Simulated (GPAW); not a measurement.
# X-ray absorption near the Si K edge of CaSi₂ beside the emission into the same level

CaSi₂ (space group P3̄m1, No. 164), a = 3.850 Å and c = 5.200 Å. Nearest to the absorbing atom are three Si at 2.45 Å and three Ca at 3.04 Å. The Si K edge was computed with LDA in GPAW, from dipole transitions into the empty bands. The core level stays filled, so the final states are those of the ground state. Each line is drawn as a Gaussian of 0.9 eV full width that widens to 3.5 eV at 25 eV.

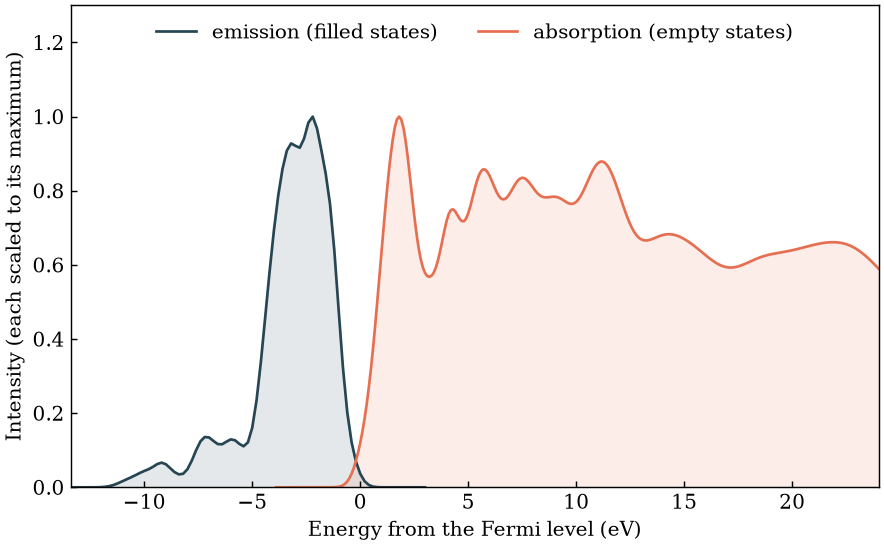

The emission is strongest 2.2 eV below the Fermi level, the absorption 1.8 eV above it. There is no gap on the mesh used, so the filled and empty parts meet. Both parts show the p character at the Si atom: emission that of the filled bands, absorption that of the empty ones. Such bands belong to the neighbours as well. The missing core hole would change the absorption, in the first few eV most of all.

What the underlying runs cost (GPAW, LDA, CaSi2, 3 atoms, cutoff 430 eV), all on 4 MPI ranks of Intel Xeon 6975P-C (Granite Rapids), shared host:

| run | k-mesh | spectrum's k-mesh | empty bands | wall time |
| --- | --- | --- | --- | --- |
| SCF | 7×7×5 | – | – | 5 s |
| core-level spectrum | 10×10×7 | 8×8×5 | 43 | 17 s |
